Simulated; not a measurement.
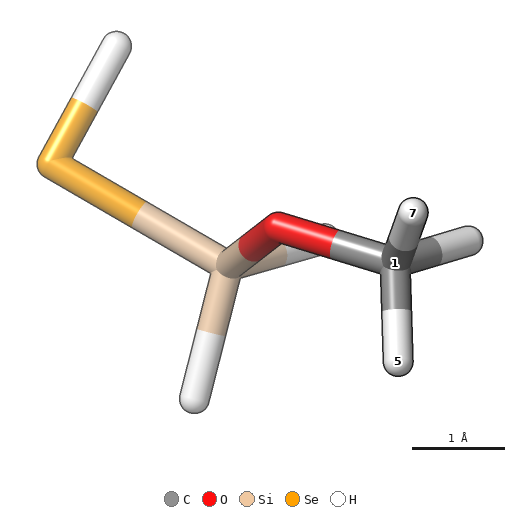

Figure 1. The input geometry (stick view, seen at a tilt; atoms are numbered from 1 in the order of the input).

CH₆OSeSi: molecular dynamics (part 1 of 2)

CH₆OSeSi, SMILES CO[SiH2][SeH], computed with RKS PBE/6-31G*.

The geometry comes from this level: PBE0-D4/def2-TZVP. Figures and captions count atoms from 1; the log counts them from 0 in places.

### The input
```yaml
crystal:
  periodic: [false, false, false]
  atoms:
    - {symbol: C, position_ang: [0.459479, 1.568173, 0.455758]}
    - {symbol: O, position_ang: [0.708362, 0.213620, 0.148829]}
    - {symbol: Si, position_ang: [-0.400271, -0.737659, -0.594115]}
    - {symbol: Se, position_ang: [0.296759, -2.888671, -0.578070]}
    - {symbol: H, position_ang: [0.431134, 2.182858, -0.450613]}
    - {symbol: H, position_ang: [-0.487822, 1.693410, 0.993273]}
    - {symbol: H, position_ang: [1.269786, 1.925985, 1.092508]}
    - {symbol: H, position_ang: [-1.706947, -0.591166, 0.101035]}
    - {symbol: H, position_ang: [-0.551887, -0.390809, -2.031487]}
    - {symbol: H, position_ang: [0.064408, -3.026842, 0.865782]}
basis:
  gaussian: {orbitals: "6-31G*"}
hamiltonian: {xc: {name: PBE}}
md: {timestep: 1 fs, n_steps: 30, ensemble: nvt_langevin, temperature: 1500, initial_velocities: maxwell_boltzmann, friction: 0.01, seed: 359}
```

Run as:
```bash
dft run in.yaml --threads 4 --pin off --events-out ev --progress --plain --max-ram 10444MiB
```

### Log
```
Functional definition: PBE
  name "PBE"
  cite "Perdew, Burke & Ernzerhof, Phys. Rev. Lett. 77, 3865 (1996) doi:10.1103/PhysRevLett.77.3865"
  parent pbe
  parameter kappa = 0.804
  parameter beta = 0.06672455060314922
  exchange = pbe_x(kappa = kappa, mu = beta*pi^2/3)
  correlation = pbe_c(beta = beta)
1148 factors; their error is unknown
mean field evaluation 1: about -76378.6916 eV, gradient 5.2e1 eV
mean field evaluation 2: about -76356.4690 eV, gradient 1.2e2 eV
mean field evaluation 4: about -76384.0400 eV, gradient 7.7e0 eV
mean field evaluation 8: about -76384.0607 eV, gradient 3.1e-1 eV
mean field evaluation 16: about -76384.0608 eV, gradient 5.6e-5 eV
mean field -76384.06076009 eV, -2807.0624579575 hartree, gradient 5.6e-5 eV, S^2 0.000000; 0 other end points of the search recorded, 0 dependent functions left out
the calculation of the forces begins
reference -76384.06079354 eV, -2807.0624591865 hartree; 34, 34 occupied and 62, 62 virtual orbitals, 1148 factors
md step     0: t =     0.00 fs  T =  1350.0 K  F+E_penalty+E_count = -76384.06076009 eV  E_kin = 1.745010 eV  (26 SCF iters)
these checks for a lower state are left out or cut short: starts, cluster_reference, orbital_swaps, neighbouring_geometries, increment
1148 factors; their error is unknown
mean field -76383.90509311 eV, -2807.0567373012 hartree, gradient 1.7e-5 eV, S^2 0.000000; 0 other end points of the search recorded, 0 dependent functions left out
the calculation of the forces begins
reference -76383.90512655 eV, -2807.0567385302 hartree; 34, 34 occupied and 62, 62 virtual orbitals, 1148 factors
md step     1: t =     1.00 fs  T =  1240.5 K  F+E_penalty+E_count = -76383.90509311 eV  E_kin = 1.603523 eV  (28 SCF iters)
[... from here on the SCF iterations and repeated set-up lines of each step are left out, up to the last step ...]
md step     2: t =     2.00 fs  T =  1006.5 K  F+E_penalty+E_count = -76383.66923231 eV  E_kin = 1.300949 eV  (28 SCF iters)
md step     3: t =     3.00 fs  T =   955.8 K  F+E_penalty+E_count = -76383.59585216 eV  E_kin = 1.235497 eV  (28 SCF iters)
md step     4: t =     4.00 fs  T =   968.5 K  F+E_penalty+E_count = -76383.55577386 eV  E_kin = 1.251861 eV  (28 SCF iters)
md step     5: t =     5.00 fs  T =   845.9 K  F+E_penalty+E_count = -76383.46544133 eV  E_kin = 1.093467 eV  (27 SCF iters)
md step     6: t =     6.00 fs  T =   838.7 K  F+E_penalty+E_count = -76383.38558504 eV  E_kin = 1.084121 eV  (28 SCF iters)
md step     7: t =     7.00 fs  T =   883.6 K  F+E_penalty+E_count = -76383.34946152 eV  E_kin = 1.142100 eV  (28 SCF iters)
md step     8: t =     8.00 fs  T =   908.4 K  F+E_penalty+E_count = -76383.36956458 eV  E_kin = 1.174230 eV  (29 SCF iters)
md step     9: t =     9.00 fs  T =   926.4 K  F+E_penalty+E_count = -76383.45267439 eV  E_kin = 1.197441 eV  (29 SCF iters)
md step    10: t =    10.00 fs  T =   995.0 K  F+E_penalty+E_count = -76383.55416115 eV  E_kin = 1.286136 eV  (29 SCF iters)
md step    11: t =    11.00 fs  T =  1019.8 K  F+E_penalty+E_count = -76383.54272125 eV  E_kin = 1.318257 eV  (28 SCF iters)
md step    12: t =    12.00 fs  T =   885.1 K  F+E_penalty+E_count = -76383.40657147 eV  E_kin = 1.144077 eV  (29 SCF iters)
md step    13: t =    13.00 fs  T =   764.8 K  F+E_penalty+E_count = -76383.31379869 eV  E_kin = 0.988566 eV  (29 SCF iters)
md step    14: t =    14.00 fs  T =   712.0 K  F+E_penalty+E_count = -76383.36692734 eV  E_kin = 0.920288 eV  (29 SCF iters)
md step    15: t =    15.00 fs  T =   749.6 K  F+E_penalty+E_count = -76383.45205094 eV  E_kin = 0.968983 eV  (29 SCF iters)
md step    16: t =    16.00 fs  T =   779.1 K  F+E_penalty+E_count = -76383.47747225 eV  E_kin = 1.007070 eV  (29 SCF iters)
md step    17: t =    17.00 fs  T =   802.7 K  F+E_penalty+E_count = -76383.42821611 eV  E_kin = 1.037543 eV  (29 SCF iters)
md step    18: t =    18.00 fs  T =   740.9 K  F+E_penalty+E_count = -76383.31673062 eV  E_kin = 0.957636 eV  (29 SCF iters)
md step    19: t =    19.00 fs  T =   709.9 K  F+E_penalty+E_count = -76383.21173049 eV  E_kin = 0.917671 eV  (29 SCF iters)
md step    20: t =    20.00 fs  T =   642.1 K  F+E_penalty+E_count = -76383.19855676 eV  E_kin = 0.830020 eV  (29 SCF iters)
md step    21: t =    21.00 fs  T =   662.8 K  F+E_penalty+E_count = -76383.24188064 eV  E_kin = 0.856778 eV  (29 SCF iters)
md step    22: t =    22.00 fs  T =   669.8 K  F+E_penalty+E_count = -76383.21946711 eV  E_kin = 0.865827 eV  (29 SCF iters)
md step    23: t =    23.00 fs  T =   687.6 K  F+E_penalty+E_count = -76383.13689499 eV  E_kin = 0.888848 eV  (29 SCF iters)
md step    24: t =    24.00 fs  T =   709.6 K  F+E_penalty+E_count = -76383.14099213 eV  E_kin = 0.917248 eV  (28 SCF iters)
md step    25: t =    25.00 fs  T =   848.3 K  F+E_penalty+E_count = -76383.24669619 eV  E_kin = 1.096526 eV  (28 SCF iters)
md step    26: t =    26.00 fs  T =  1042.0 K  F+E_penalty+E_count = -76383.34394272 eV  E_kin = 1.346941 eV  (29 SCF iters)
md step    27: t =    27.00 fs  T =   966.0 K  F+E_penalty+E_count = -76383.37194129 eV  E_kin = 1.248637 eV  (29 SCF iters)
md step    28: t =    28.00 fs  T =   963.6 K  F+E_penalty+E_count = -76383.32692432 eV  E_kin = 1.245496 eV  (30 SCF iters)
md step    29: t =    29.00 fs  T =   959.7 K  F+E_penalty+E_count = -76383.27783623 eV  E_kin = 1.240512 eV  (29 SCF iters)
these checks for a lower state are left out or cut short: starts, cluster_reference, orbital_swaps, neighbouring_geometries, increment
1148 factors; their error is unknown
mean field -76383.36153791 eV, -2807.0367620162 hartree, gradient 2.6e-5 eV, S^2 0.000000; 0 other end points of the search recorded, 0 dependent functions left out
the calculation of the forces begins
reference -76383.36157125 eV, -2807.0367632413 hartree; 34, 34 occupied and 62, 62 virtual orbitals, 1148 factors
1148 factors; their error is unknown
mean field evaluation 256: about -76383.4576 eV, gradient 1.4e-1 eV
mean field -76383.36153791 eV, -2807.0367620162 hartree, gradient 2.6e-5 eV, S^2 0.000000; 1 other end points of the search recorded, 0 dependent functions left out
the calculation of the forces begins
reference -76383.36157125 eV, -2807.0367632413 hartree; 34, 34 occupied and 62, 62 virtual orbitals, 1148 factors
md step    30: t =    30.00 fs  T =  1116.9 K  F+E_penalty+E_count = -76383.36153791 eV  E_kin = 1.443646 eV  (28 SCF iters)
```

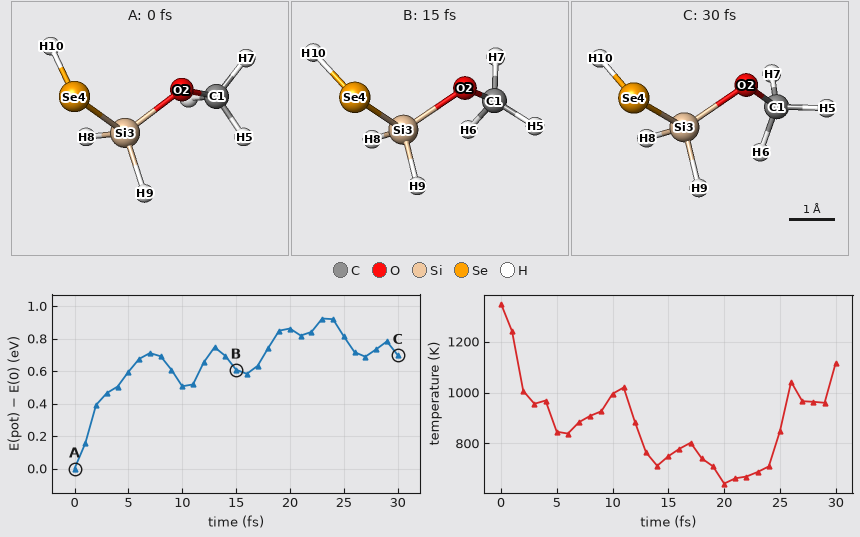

Figure 2. Frames of the molecular dynamics (ball-and-stick, seen at a tilt) above the curves, on which the letters mark them. The trajectory kept here has 31 frames over 30 fs. The temperature starts at 1350 K, ranges from 642 to 1350 K and averages 816 K over the second half. The potential energy ends 0.699 eV above its first value. After an unweighted best fit of the last frame on the first, the root-mean-square displacement is 0.56 Å, and H6 has moved furthest (1.03 Å).

```
Total energy: -76383.36157125 eV, -2807.0367632413 hartree
Atom 0 at     0.236055     1.722778     0.255850 Å, force     2.427309    -1.473067    -4.828241 eV/Å
Atom 1 at     0.860702     0.333147     0.044316 Å, force    -1.575904     0.523411     0.204598 eV/Å
Atom 2 at    -0.337515    -0.812526    -0.415665 Å, force     0.002254     1.922769     1.491037 eV/Å
Atom 3 at     0.398001    -2.868045    -0.641207 Å, force     0.555974    -0.965888    -0.715649 eV/Å
Atom 4 at     1.000448     2.392426    -0.342491 Å, force    -1.617476    -0.792710     0.979068 eV/Å
Atom 5 at    -0.776021     1.760346    -0.212430 Å, force     0.340122     0.313453     0.480085 eV/Å
Atom 6 at     0.317497     1.939590     1.254095 Å, force    -0.253651     0.646979     2.950774 eV/Å
Atom 7 at    -1.597670    -0.684397     0.432324 Å, force     0.463938    -0.278504     0.383611 eV/Å
Atom 8 at    -0.957522    -0.473145    -1.645102 Å, force    -0.318354     0.448945    -1.836920 eV/Å
Atom 9 at     0.140112    -3.084814     0.769413 Å, force    -0.024213    -0.345389     0.891638 eV/Å
Dipole moment:    -0.197492     0.254962     0.177628 e Å
```

### Trajectory as extended XYZ (Å, eV, eV/Å), 21 of the 31 frames kept, from step=0 to step=30
```
10
Properties=species:S:1:pos:R:3:forces:R:3 step=0 time_fs=0.0 energy=-76384.06076 temperature=1350.0
C     0.4595    1.5682    0.4558   -0.0769   0.0974   0.0006
O     0.7084    0.2136    0.1488    0.8433  -0.0206   0.3600
Si   -0.4003   -0.7377   -0.5941   -0.4361  -0.2360  -0.3011
Se    0.2968   -2.8887   -0.5781    0.1596  -0.2941  -0.4723
H     0.4311    2.1829   -0.4506   -0.0130   0.2560  -0.3051
H    -0.4878    1.6934    0.9933   -0.3370   0.0978   0.2026
H     1.2698    1.9260    1.0925    0.2838   0.1430   0.2276
H    -1.7069   -0.5912    0.1010   -0.2967   0.0034   0.1261
H    -0.5519   -0.3908   -2.0315   -0.0611   0.0103  -0.3021
H     0.0644   -3.0268    0.8658   -0.0659  -0.0571   0.4637
10
Properties=species:S:1:pos:R:3:forces:R:3 step=2 time_fs=2.0 energy=-76383.66923 temperature=1006.5
C     0.4498    1.5434    0.4443    0.8652   0.1823   3.9903
O     0.7063    0.2407    0.1356    1.2222  -1.9916  -0.1680
Si   -0.4080   -0.7506   -0.5751   -0.1033   0.4827  -1.1988
Se    0.3012   -2.8833   -0.5812    0.1792  -0.5573  -0.2938
H     0.5238    2.1448   -0.3596   -0.0266   2.4759  -3.5572
H    -0.5370    1.6204    0.8867   -0.6590   0.5573   0.5356
H     1.2484    1.9922    1.1580   -1.0374  -0.9234  -0.4815
H    -1.7018   -0.5414    0.1121   -0.4133  -0.0381   0.1999
H    -0.5593   -0.3982   -2.0878    0.0358  -0.3156   0.7962
H     0.0850   -3.1737    0.8572   -0.0629   0.1280   0.1774
10
Properties=species:S:1:pos:R:3:forces:R:3 step=3 time_fs=3.0 energy=-76383.59585 temperature=955.8
C     0.4458    1.5323    0.4411    0.5828   1.7728   3.3996
O     0.7061    0.2519    0.1289    1.3898  -2.8889  -0.3546
Si   -0.4111   -0.7571   -0.5669   -0.0509   0.7563  -1.3730
Se    0.3035   -2.8800   -0.5832    0.1966  -0.7603  -0.1260
H     0.5678    2.1560   -0.3719   -0.1251   1.8028  -2.5335
H    -0.5703    1.5947    0.8441   -0.3495   0.7199   0.3996
H     1.2268    2.0115    1.1887   -1.2702  -1.2138  -0.6620
H    -1.7012   -0.5231    0.1232   -0.3834  -0.0554   0.1827
H    -0.5624   -0.4058   -2.1083    0.0640  -0.4058   1.1244
H     0.1028   -3.2494    0.8532   -0.0540   0.2724  -0.0572
10
Properties=species:S:1:pos:R:3:forces:R:3 step=4 time_fs=4.0 energy=-76383.55577 temperature=968.5
C     0.4408    1.5227    0.4395    0.1990   3.7581   1.8452
O     0.7070    0.2616    0.1223    1.5010  -3.6527  -0.4766
Si   -0.4142   -0.7639   -0.5599   -0.0063   0.9968  -1.4111
Se    0.3057   -2.8760   -0.5854    0.2151  -1.0373   0.1446
H     0.6063    2.1804   -0.4165   -0.4540   0.4939  -0.6225
H    -0.6080    1.5751    0.8072    0.1267   0.8284   0.1939
H     1.1922    2.0208    1.2139   -1.2778  -1.3355  -0.7559
H    -1.7010   -0.5083    0.1331   -0.3461  -0.0679   0.1629
H    -0.5637   -0.4181   -2.1204    0.0797  -0.4519   1.3134
H     0.1248   -3.3229    0.8537   -0.0374   0.4681  -0.3939
10
Properties=species:S:1:pos:R:3:forces:R:3 step=6 time_fs=6.0 energy=-76383.38558 temperature=838.7
C     0.4313    1.5167    0.4348   -1.2250   5.0199  -0.7868
O     0.7153    0.2738    0.1068    1.4539  -4.2411  -0.4774
Si   -0.4177   -0.7760   -0.5504    0.1351   1.3008  -0.9995
Se    0.3089   -2.8687   -0.5908    0.2836  -1.6286   0.5723
H     0.6446    2.2203   -0.5257   -0.7962  -0.8415   1.7247
H    -0.6766    1.5646    0.7286    0.9223   0.8142  -0.0564
H     1.0811    1.9919    1.2366   -0.4692  -0.8183  -0.3105
H    -1.6933   -0.4922    0.1569   -0.3154  -0.0772   0.1245
H    -0.5559   -0.4624   -2.0996    0.0372  -0.3906   1.1332
H     0.1580   -3.4541    0.8476   -0.0264   0.8625  -0.9241
10
Properties=species:S:1:pos:R:3:forces:R:3 step=8 time_fs=8.0 energy=-76383.36957 temperature=908.4
C     0.4153    1.5272    0.4262   -2.3682   3.5761  -2.7362
O     0.7294    0.2775    0.0902    1.0666  -3.8231  -0.2990
Si   -0.4153   -0.7919   -0.5437    0.0241   1.6071   0.2499
Se    0.3141   -2.8631   -0.5969    0.4097  -2.0776   0.4999
H     0.6394    2.2125   -0.5750   -0.6152  -0.7608   2.3699
H    -0.7093    1.5818    0.6507    0.8466   0.5901  -0.0896
H     0.9399    1.9301    1.2721    0.7926   0.2023   0.7511
H    -1.6926   -0.4804    0.1894   -0.0547  -0.1683  -0.0543
H    -0.5556   -0.5360   -2.0306   -0.0567  -0.1546   0.1947
H     0.1764   -3.5399    0.8065   -0.0448   1.0088  -0.8864
```

Time and hardware: the run behind this (10 atoms in its input) took 30 s of wall time on 4 threads of Arm Neoverse V1. The host was shared, so the time is rough. The program was a development build.
